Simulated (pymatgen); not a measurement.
# FeSb: X-ray powder diffraction

FeSb (space group P6₃/mmc, No. 194), a = 4.060 Å and c = 5.130 Å. The X-ray powder pattern was calculated from the crystal structure from 5° to 80° for Cu Kα₁ radiation (1.5406 Å) (kinematic theory, neutral, spherical atoms, a B factor of 0.7 Å²). Lines under 0.5 % of the strongest are left out.

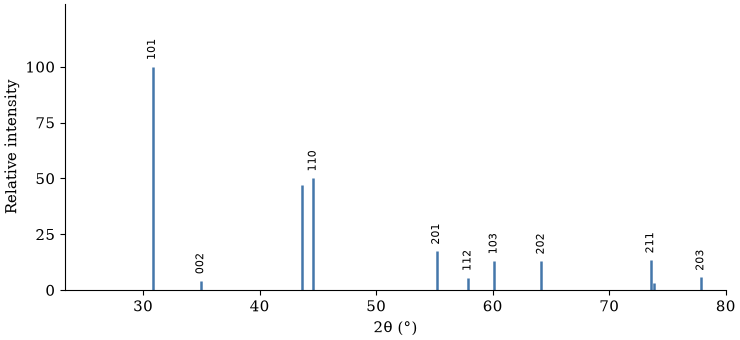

The strongest line is (101) at 2θ = 30.80°, which by Bragg's law belongs to a spacing of 2.900 Å. The next strongest, (110) at 44.60°, reaches 50 % of it. (101) gathers 12 equivalent planes, which helps it to its height in a powder. Three lines reach a fifth of the strongest: (101), (102) and (110).

The nine strongest lines:

```
2θ (°)  d (Å)  hkl  planes  relative intensity
 30.80  2.900  101      12                 100
 43.64  2.072  102      12                  47
 44.60  2.030  110       6                  50
 55.18  1.663  201      12                  17
 57.88  1.592  112      12                   6
 60.12  1.538  103      12                  13
 64.17  1.450  202      12                  13
 73.56  1.286  211      24                  13
 77.86  1.226  203      12                   6
```

Cost of the run (pymatgen, X-ray powder pattern, FeSb): 2.6 s of wall time on 1 thread of Intel Xeon 6975P-C (Granite Rapids), shared host.
